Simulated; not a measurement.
## Pb2SO (model structure): convergence and level of theory in optics

How far do the settings move the optical read-outs of Pb2SO (model structure)? The structure is a model built here, which may or may not match a known phase. It was built so: 1 of the 2 S atoms of the cell replaced by O in the Cmcm structure of PbS.

Method: DFT, PBE, plane-wave PAW, default files, scalar-relativistic, independent-particle optical response without local fields.

## 1. The structure

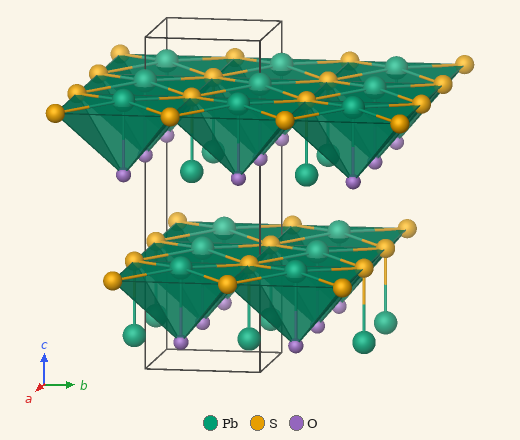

Start, viewed slightly off an axis; lead teal, sulfur orange, oxygen purple. 2×2×1 cells are drawn. This picture shows the conventional cell, with its axes. Some periodic images of atoms are drawn too.

Structure file:

```cif
data_structure
_symmetry_space_group_name_H-M 'P 1'
_symmetry_Int_Tables_number 1
_cell_length_a 5.8986
_cell_length_b 5.8986
_cell_length_c 3.9801
_cell_angle_alpha 90.000
_cell_angle_beta 90.000
_cell_angle_gamma 141.710
_cell_volume 85.81
loop_
_atom_site_label
_atom_site_type_symbol
_atom_site_fract_x
_atom_site_fract_y
_atom_site_fract_z
_atom_site_occupancy
Pb1 Pb 0.13056 0.86944 0.25000 1
Pb2 Pb 0.86944 0.13056 0.75000 1
S3 S 0.64520 0.35480 0.75000 1
O4 O 0.35480 0.64520 0.25000 1
```

## 2. Relaxation

The structure was built or cut out here, so it is relaxed before any spectrum is computed.

This step: DFT, PBE, plane-wave PAW, default files, scalar-relativistic, relaxation.

The input, input.yaml:

```yaml
crystal:
  lattice:
    - [1.93452174, -5.57238348, 0.0]
    - [1.93452174, 5.57238348, 0.0]
    - [0.0, 0.0, 3.98010946]
  atoms:
    - { symbol: Pb, position: [0.13056335, 0.86943665, 0.25] }
    - { symbol: Pb, position: [0.86943665, 0.13056335, 0.75] }
    - { symbol: S, position: [0.64520291, 0.35479709, 0.75] }
    - { symbol: O, position: [0.35479709, 0.64520291, 0.25] }
kpoints:
  mp_grid: { grid: [6, 6, 6] }
scf:
  occupations: { method: fermi_dirac, width: 0.05 }
hamiltonian:
  xc: pbe
  pseudopotentials: { kind: paw }
output:
  forces: true
  stress: true
relax:
  f_tol: 0.02
  max_steps: 50
  cell: {}
```

Started as:

```bash
$ dft run input.yaml --threads 2 --pin off --max-ram 5120MiB --backend cpu --events-out ev --progress --plain --runs-dir out
```

Numbers of over 12 decimals in the logs are rounded to 6 here.

The log of the run:

```text
Engine: dft, x86_64-unknown-linux-gnu
Pseudopotentials: kind: paw
Pseudopotential: Pb, paw, valence charge 14, recommended cutoff 420 eV (normal), Pb.paw
Pseudopotential: S, paw, valence charge 6, recommended cutoff 420 eV (normal), S.paw
Pseudopotential: O, paw, valence charge 6, recommended cutoff 420 eV (normal), O.paw
Functional definition: PBE
  parameter kappa = 0.804
[...]
cell:  # Å, volume = 95.8200 Å³
    - [2.000138, -5.895662, 0.0]
    - [2.000138, 5.895662, 0.0]
    - [0.0, 0.0, 4.062877]
  atoms:
    - { symbol: Pb, position: [0.145869, 0.854131, 0.250000] }
    - { symbol: Pb, position: [0.871951, 0.128049, 0.75] }
    - { symbol: S, position: [0.645854, 0.354146, 0.75] }
    - { symbol: O, position: [0.336326, 0.663674, 0.250000] }
[key lines of the parts left out:]
SCF converged after 6 iterations
Free energy (F): -25282.252166 eV
Fermi energy:    8.265357 eV
P = ⅓ Tr σ = 0.0024 GPa (0.024 kbar)
```

Wall time 27 s (2 threads of AMD EPYC 9R45, shared host); peak memory 0.49 GiB; 52 s of CPU time.

Step by step:

```tsv
step	energy less that of the first step (eV)	largest force component (eV/Å)	pressure (GPa)	volume (Å³)
1	0.0000	1.4411	4.79	85.81
2	-0.2981	0.6315	-0.20	91.81
3	-0.2889	0.9231	0.23	95.76
4	-0.3402	0.0476	0.28	93.71
5	-0.3404	0.0363	-0.13	94.67
6	-0.3406	0.0121	-0.03	94.63
7*	-0.3543	0.0123	0.18	94.63
8	-0.3544	0.0124	0.01	95.44
9	-0.3543	0.0067	0.01	95.71
10*	-0.3554	0.0067	0.02	95.71
11	-0.3553	0.0029	0.00	95.82
12*	-0.3554	0.0029	0.00	95.82
```

Relaxation steps marked * repeat the geometry before them on a plane-wave basis chosen anew for their cell, so energy and pressure can jump there. Relaxation step 3 was tried and not accepted.

Forces are held to the 4 operations that the run works with; a distortion that breaks them can't arise in this run.

```tsv
conventional cell, symmetrised	before	after	change
a (Å)	3.980	4.063	+2.1 %
b (Å)	3.869	4.000	+3.4 %
c (Å)	11.145	11.791	+5.8 %
volume (Å³/atom)	21.45	23.96	+11.7 %
```

The atoms that moved most (Å, as changes of fractional coordinates times the final cell):

```tsv
atom	dx	dy	dz	length
O4	0.000	0.218	0.000	0.218
Pb1	0.000	-0.180	0.000	0.180
Pb2	0.000	-0.030	0.000	0.030
S3	0.000	-0.008	0.000	0.008
```

Final coordinates:

```xyz
4
Lattice="2.0001 -5.8957 0.0000 2.0001 5.8957 0.0000 0.0000 0.0000 4.0629" Properties=species:S:1:pos:R:3 pbc="T T T"
Pb    2.0001    4.1757    1.0157
Pb    2.0001   -4.3858    3.0472
S     2.0001   -1.7198    3.0472
O     2.0001    1.9299    1.0157
```

The relaxation ends with a largest force component of 0.0029 eV/Å and a pressure of 0.00 GPa.

## 3. Spectrum

The spectrum is a sum over vertical transitions between filled and empty bands at the fixed density, so many empty bands are needed.

This step: DFT, PBE, plane-wave PAW, default files, scalar-relativistic, independent-particle optical response without local fields.

The input, input.yaml:

```yaml
crystal:
  lattice:
    - [2.0001379419, -5.8956615175, 0.0]
    - [2.0001379419, 5.8956615175, 0.0]
    - [0.0, 0.0, 4.0628773748]
  atoms:
    - { symbol: Pb, position: [0.1458687414, 0.8541312586, 0.25] }
    - { symbol: Pb, position: [0.8719513131, 0.1280486869, 0.75] }
    - { symbol: S, position: [0.6458543558, 0.3541456442, 0.75] }
    - { symbol: O, position: [0.3363255898, 0.6636744102, 0.25] }
kpoints:
  mp_grid: { grid: [6, 6, 6] }
scf:
  occupations: { method: fixed }
hamiltonian:
  xc: pbe
  pseudopotentials: { kind: paw }
output:
  optics:
    e_range: [0, 40]
    de: 0.05
    sigma: 0.15
    nscf_kmesh: { grid: [8, 8, 8] }
    bands: auto
```

The log of the run:

```text
[...]
Crystal: 4 atoms, lattice volume = 95.820 Å³
Basis set: ecut = 420 eV, 1877 PW (Γ)
Bands: 24, of which v1, the nominal top of the filled ones, is band 20 counted from 1 (19 counted from 0)
[...]
k-points: 52 of 216 (time reversal used)
[...]
SCF 1 converged in 10 iterations: F = -25282.252169 eV  dr2 = 8.02e-12
[...]
SCF converged after 10 iterations
Free energy (F): -25282.252169 eV
[...]
Fermi energy:    8.103533 eV
[...]
(head of the table of spectra)
# eps_inf(xx yy zz) = 15.794198 11.176999 17.303495
# eps_inf_bands = all
# eps_inf_summed_bands(xx yy zz) = 15.763954 11.147321 17.273204
# eps_inf_completed(xx yy zz) = 15.794198 11.176999 17.303495
# k_sum = mesh_cells
# eps2_relative_error = 0.0009
# eps_inf_relative_error = 0.0037
# f_sum_n_eff(xx yy zz) = 41.204385 41.148468 41.177596 of n_electrons = 40.000000
# f_sum_n_eff_momentum_only(xx yy zz) = 26.105704 26.094199 26.100304
# n_bands = 96
# n_bands_set_by = photon_energy
# valid_up_to_ev = 41.646106
# evaluated_top_ev = 61.750000
# all_electron_strengths = true
# band_completion = completed
# lanczos_steps = 5
# wanted_up_to_ev = 31.305970
# change_inside_cells = 0.0003 (estimated)
```

Wall time 2.8 min (2 threads); peak memory 2.3 GiB.

Read-outs, printed or worked out from the files:

| Item | Value |
| --- | --- |
| electronic dielectric constant ε∞, mean over x, y and z (by symmetry where fewer were run) | 14.76 |
| absorption onset, first axis (α over 10⁴ cm⁻¹, or the direct gap if that lies higher) | 0.8309 eV |
| main peak of Im epsilon, first axis | 3.110 eV |
| centre of weight of the strongest loss peak in the window | 14.76 eV |
| photocurrent from vertical transitions in a film 500 nm thick on a perfect mirror (two passes), AM1.5G, no front reflection, all carriers collected | 52.66 mA/cm² |
| least direct gap on the mesh | 0.8309 eV |
| bands summed | 96 |
| spectra valid up to | 41.65 eV |
| program's estimate of the k-sum error in Im epsilon | 0.09 % |
| electrons in the f-sum | 41.20 |

The Im ε has structure finer than the step of the table below, so its rows give means over 2 eV, whole bins alone (the curve runs from 0 to 36.5 eV). Peaks (eV: height): E ∥ x 1.2: 12.7, 3.1: 19.1; E ∥ y 1.2: 4.84, 3.8: 17.0; E ∥ z 1.1: 15.5, 3.0: 22.7.

Im ε against photon energy; means over each step:

```tsv
photon energy (eV)	E ∥ x	E ∥ y	E ∥ z
2	10.7	4.44	12.1
4	12.5	13.0	12.2
6	4.47	6.07	4.54
8	2.36	2.69	2.27
10	2.61	2.77	2.53
12	1.40	1.37	1.33
14	0.601	0.685	0.624
16	0.369	0.373	0.358
18	0.453	0.460	0.474
20	0.661	0.632	0.642
22	0.551	0.434	0.531
24	0.237	0.245	0.245
26	0.231	0.270	0.230
28	0.277	0.270	0.278
30	0.322	0.303	0.328
32	0.388	0.385	0.388
34	0.420	0.383	0.390
```

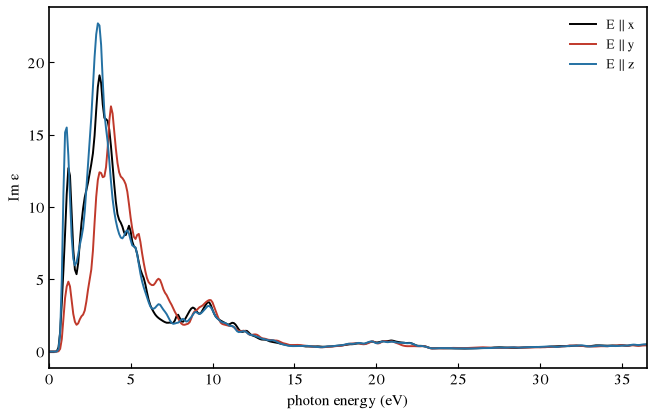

Im ε against photon energy.

## 4. All-electron LAPW

The same functional with all electrons and no frozen core.

This step: DFT, PBE, all-electron LAPW, scalar-relativistic, independent-particle optical response without local fields.

Changes to input.yaml since step 3:

```diff
@@ -16,9 +16,9 @@
   xc: pbe
-  pseudopotentials: { kind: paw }
+  pseudopotentials: { kind: all_electron, lapw: {} }
 output:
   optics:
-    e_range: [0, 40]
+    e_range: [0, 20]
     de: 0.05
     sigma: 0.15
-    nscf_kmesh: { grid: [8, 8, 8] }
-    bands: auto
+    nscf_kmesh: { grid: [12, 12, 10] }
+    bands: { spectra_wanted_up_to: 20 }
```

The log of the run:

```text
[...]
Crystal: 4 atoms, lattice volume = 95.820 Å³
Basis set: ecut = 398.062398 eV, 1729 PW (Γ), FFT grids on a1+a2, a2, a3, exchange–correlation at level 2
Bands: 69, of which v1, the nominal top of the filled ones, is band 57 counted from 1 (56 counted from 0)
[...]
k-points: 52 of 216 (time reversal used)
[...]
SCF 1 converged in 15 iterations: F = -1149044.179035 eV  dr2 = 6.43e-12
[...]
SCF converged after 15 iterations
Free energy (F): -1149044.179035 eV
[...]
Fermi energy:    11.256400 eV
[...]
(head of the table of spectra)
# eps_inf(xx yy zz) = 15.781762 11.137824 16.631021
# eps_inf_bands = summed_not_served
# eps_inf_summed_bands(xx yy zz) = 15.781762 11.137824 16.631021
# eps_inf_relative_error = 0.0196
# f_sum_n_eff(xx yy zz) = 39.949209 40.153588 39.910812 of n_electrons = 114.000000
# n_bands = 117
# n_bands_set_by = photon_energy
# valid_up_to_ev = 33.802709
# evaluated_top_ev = 434.400000
```

The job ended after 4.8 min (2 threads; peak memory 2.4 GiB; 9.5 min of CPU time).

Read-outs, printed or worked out from the files:

```
electronic dielectric constant ε∞, mean over x, y and z (by symmetry where fewer were run) : 14.52
centre of weight of the strongest loss peak in the window                                  : 14.91 eV
least direct gap on the mesh                                                               : 0.7885 eV
bands summed                                                                               : 117
spectra valid up to                                                                        : 33.80 eV
electrons in the f-sum                                                                     : 39.95
```

The sum runs over mesh points 0.15 Å⁻¹ apart with no interpolation, so peaks are partly noise of the mesh and static values carry its error.

The runs together, line E ∥ x. The Im ε, E ∥ x by photon energy; read off at these points:

```tsv
photon energy (eV)	base run	all-electron LAPW
0.0	0	0
1.2	12.7	11.4
1.3	12.2	12.6
2.0	8.88	8.00
3.1	19.1	18.1
3.2	18.6	18.1
4.0	11.6	10.5
6.0	4.10	4.26
8.0	2.33	2.15
10.0	2.90	2.93
12.0	1.44	1.45
14.0	0.597	0.579
16.0	0.359	0.387
18.0	0.445	0.452
20.0	0.632	0.643
22.0	0.606	-
24.0	0.229	-
26.0	0.230	-
28.0	0.272	-
30.0	0.312	-
32.0	0.399	-
34.0	0.415	-
36.0	0.420	-
```

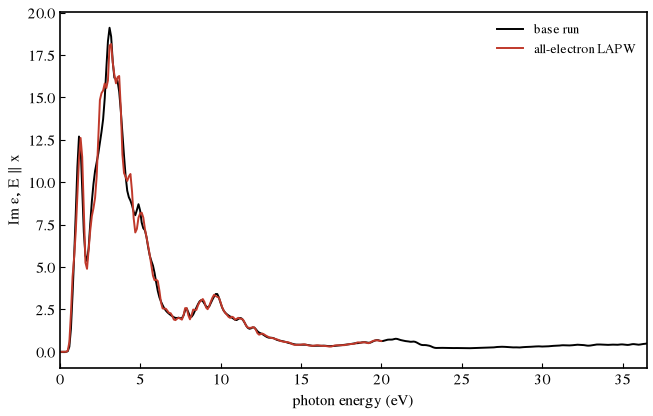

Im ε, E ∥ x, plotted against photon energy.

ε∞ goes from 14.8 to 14.5, the least direct gap goes from 0.831 to 0.788 eV and the centre of weight of the strongest loss peak goes from 14.8 to 14.9 eV, at 1.7 times the base run's time. This run lacks the estimate for the higher bands; the summed bands alone gave 14.7 in the other. Part of this change is the error of a sum at mesh points without interpolation, not the method.

## 5. Spin-orbit coupling

Does spin-orbit coupling matter here? It needs spinor wave functions, so it costs several times more.

This step: DFT, PBE, plane-wave PAW, default files, with spin-orbit coupling, independent-particle optical response without local fields.

input.yaml, the sections that differ from step 4:

```yaml
hamiltonian:
  xc: pbe
  pseudopotentials: { kind: paw_fr }
magnetization:
  noncollinear: true
  spin_orbit: true
output:
  optics:
    e_range: [0, 15]
    de: 0.05
    sigma: 0.15
    nscf_kmesh: { grid: [8, 8, 8] }
    bands: { spectra_wanted_up_to: 15 }
# crystal, kpoints, scf: as in step 4
```

The log of the run:

```text
[...]
Crystal: 4 atoms, lattice volume = 95.820 Å³
Basis set: ecut = 420 eV, 1877 PW (Γ)
Bands: 48, of which v1, the nominal top of the filled ones, is band 40 counted from 1 (39 counted from 0)
[...]
k-points: 52 of 216 (time reversal used)
[...]
SCF 1 converged in 14 iterations: F = -25359.225988 eV  dr2 = 3.29e-12
[...]
SCF converged after 14 iterations
Magnetization: |M| = 0.0000 μB,  M = (+0.0000, +0.0000, +0.0000) μB
[...]
Free energy (F): -25359.225988 eV
[...]
Fermi energy:    8.010004 eV
[...]
(head of the table of spectra)
# eps_inf(xx yy zz) = 19.852827 12.486909 22.568775
# eps_inf_bands = all
# eps_inf_summed_bands(xx yy zz) = 19.728934 12.360248 22.444256
# eps_inf_completed(xx yy zz) = 19.852827 12.486909 22.568775
# k_sum = mesh_cells
# eps2_relative_error = 0.0017
# eps_inf_relative_error = 0.0037
# f_sum_n_eff(xx yy zz) = 27.561092 27.337289 27.456994 of n_electrons = 40.000000
# f_sum_n_eff_momentum_only(xx yy zz) = 21.429542 21.345026 21.411796
# n_bands = 110
# n_bands_set_by = photon_energy
# valid_up_to_ev = 23.748052
# evaluated_top_ev = 44.350000
# all_electron_strengths = true
# band_completion = completed
# lanczos_steps = 9
# wanted_up_to_ev = 15.000000
# change_inside_cells = 0.0008 (estimated)
```

Elapsed: 9.6 min, on 2 threads; peak memory 3.5 GiB; 16 min of CPU time.

Numbers from this step:

```
electronic dielectric constant ε∞, mean over x, y and z (by symmetry where fewer were run)                                                          : 18.30
absorption onset, first axis (α over 10⁴ cm⁻¹, or the direct gap if that lies higher)                                                               : 0.5080 eV
main peak of Im epsilon, first axis                                                                                                                 : 2.979 eV
photocurrent from vertical transitions in a film 500 nm thick on a perfect mirror (two passes), AM1.5G, no front reflection, all carriers collected : 65.25 mA/cm²
least direct gap on the mesh                                                                                                                        : 0.5080 eV
bands summed                                                                                                                                        : 110
spectra valid up to                                                                                                                                 : 23.75 eV
program's estimate of the k-sum error in Im epsilon                                                                                                 : 0.17 %
electrons in the f-sum                                                                                                                              : 27.56
```

The runs together, line E ∥ x. The Im ε, E ∥ x by photon energy; read off at these points:

```tsv
photon energy (eV)	base run	spin-orbit coupling
0.0	0	0
1.0	8.18	13.4
1.2	12.7	12.4
2.0	8.88	12.8
3.0	18.3	18.8
3.1	19.1	18.0
4.0	11.6	8.69
6.0	4.10	4.15
8.0	2.33	2.70
10.0	2.90	2.69
12.0	1.44	1.29
14.0	0.597	0.627
16.0	0.359	-
18.0	0.445	-
20.0	0.632	-
22.0	0.606	-
24.0	0.229	-
26.0	0.230	-
28.0	0.272	-
30.0	0.312	-
32.0	0.399	-
34.0	0.415	-
36.0	0.420	-
```

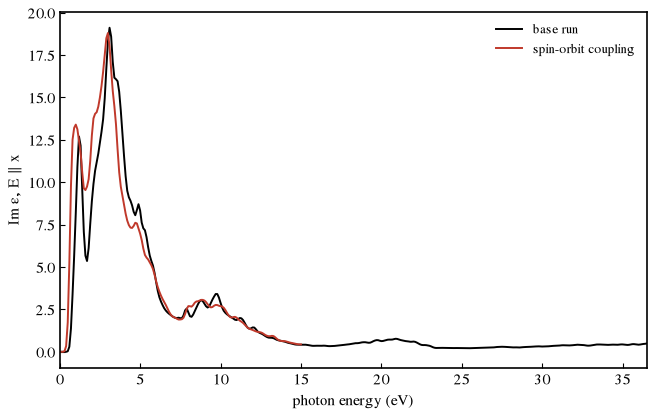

Im ε, E ∥ x against photon energy.

ε∞ goes from 14.8 to 18.3, the least direct gap goes from 0.831 to 0.508 eV, the onset goes from 0.831 to 0.508 eV and the main peak goes from 3.11 to 2.98 eV, at 3.4 times the base run's time.

## 6. Functional r2SCAN

The geometry of step 3 again, with the functional and the cutoff changed.

One rung up from the GGA: a meta-GGA.

This step: DFT, r2SCAN, plane-wave PAW, default files, scalar-relativistic, independent-particle optical response without local fields.

input.yaml, the sections that differ from step 5:

```yaml
hamiltonian:
  xc: r2scan
  pseudopotentials: { kind: paw }
output:
  optics:
    e_range: [0, 40]
    de: 0.05
    sigma: 0.15
    nscf_kmesh: { grid: [8, 8, 8] }
    bands: auto
# crystal, kpoints, scf: as in step 5
# magnetization: removed
```

Total energies of two functionals don't compare. The cutoff isn't typed and follows the default for these files.

The log of the run:

```text
[...]
Crystal: 4 atoms, lattice volume = 95.820 Å³
Basis set: ecut = 500 eV, 2453 PW (Γ), exchange–correlation on 192×192×120 points (64 copies of the dense FFT grid, shifted against one another)
Bands: 24, of which v1, the nominal top of the filled ones, is band 20 counted from 1 (19 counted from 0)
[...]
k-points: 52 of 216 (time reversal used)
[...]
SCF 1 converged in 11 iterations: F = -25316.312652 eV  dr2 = 3.91e-12
[...]
SCF converged after 11 iterations
Free energy (F): -25316.312652 eV
[...]
Fermi energy:    7.949690 eV
[...]
(head of the table of spectra)
# eps_inf(xx yy zz) = 12.495307 9.421660 13.495082
# eps_inf_bands = all
# eps_inf_summed_bands(xx yy zz) = 12.466766 9.393468 13.466488
# eps_inf_completed(xx yy zz) = 12.495307 9.421660 13.495082
# k_sum = mesh_cells
# eps2_relative_error = 0.0008
# eps_inf_relative_error = 0.0038
# f_sum_n_eff(xx yy zz) = 43.071566 42.950330 43.042875 of n_electrons = 40.000000
# f_sum_n_eff_momentum_only(xx yy zz) = 24.924311 24.905280 24.921722
# n_bands = 96
# n_bands_set_by = photon_energy
# valid_up_to_ev = 43.275937
# evaluated_top_ev = 64.450000
# all_electron_strengths = true
# band_completion = completed
# lanczos_steps = 5
# wanted_up_to_ev = 31.305970
# change_inside_cells = 0.0002 (estimated)
```

The job ended after 4.8 min (2 threads; peak memory 2.9 GiB).

Read-outs, printed or worked out from the files:

| Item | Value |
| --- | --- |
| electronic dielectric constant ε∞, mean over x, y and z (by symmetry where fewer were run) | 11.80 |
| absorption onset, first axis (α over 10⁴ cm⁻¹, or the direct gap if that lies higher) | 1.057 eV |
| main peak of Im epsilon, first axis | 3.487 eV |
| centre of weight of the strongest loss peak in the window | 15.31 eV |
| photocurrent from vertical transitions in a film 500 nm thick on a perfect mirror (two passes), AM1.5G, no front reflection, all carriers collected | 45.23 mA/cm² |
| least direct gap on the mesh | 1.057 eV |
| bands summed | 96 |
| spectra valid up to | 43.28 eV |
| program's estimate of the k-sum error in Im epsilon | 0.08 % |
| electrons in the f-sum | 43.07 |

The runs together, line E ∥ x. The Im ε, E ∥ x by photon energy; read off at these points:

```tsv
photon energy (eV)	base run	functional r2SCAN
0.0	0	0
1.2	12.7	5.38
1.4	9.60	9.58
2.0	8.88	3.80
3.1	19.1	12.5
3.5	16.1	16.9
4.0	11.6	15.1
6.0	4.10	5.40
8.0	2.33	1.89
10.0	2.90	2.86
12.0	1.44	1.76
14.0	0.597	0.771
16.0	0.359	0.413
18.0	0.445	0.353
20.0	0.632	0.562
22.0	0.606	0.748
24.0	0.229	0.357
26.0	0.230	0.214
28.0	0.272	0.243
30.0	0.312	0.254
32.0	0.399	0.333
34.0	0.415	0.376
36.0	0.420	-
```

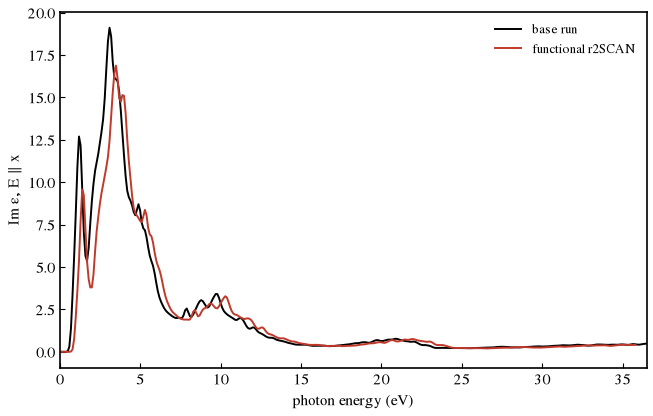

Im ε, E ∥ x against photon energy.

ε∞ goes from 14.8 to 11.8, the least direct gap goes from 0.831 to 1.06 eV, the onset goes from 0.831 to 1.06 eV and the main peak goes from 3.11 to 3.49 eV, at 1.7 times the base run's time.

(Continued in part 2 of 2.)

[Logs are printed without paths, hosts, clocks, repeated set-up lines and the standing remarks that a program may print on its own settings, such as how far it seeks lower states.]

[Hosts, paths, dates, database ids (printed as entryN), source tags and the programs' standing remarks are cut or masked in the printed files.]
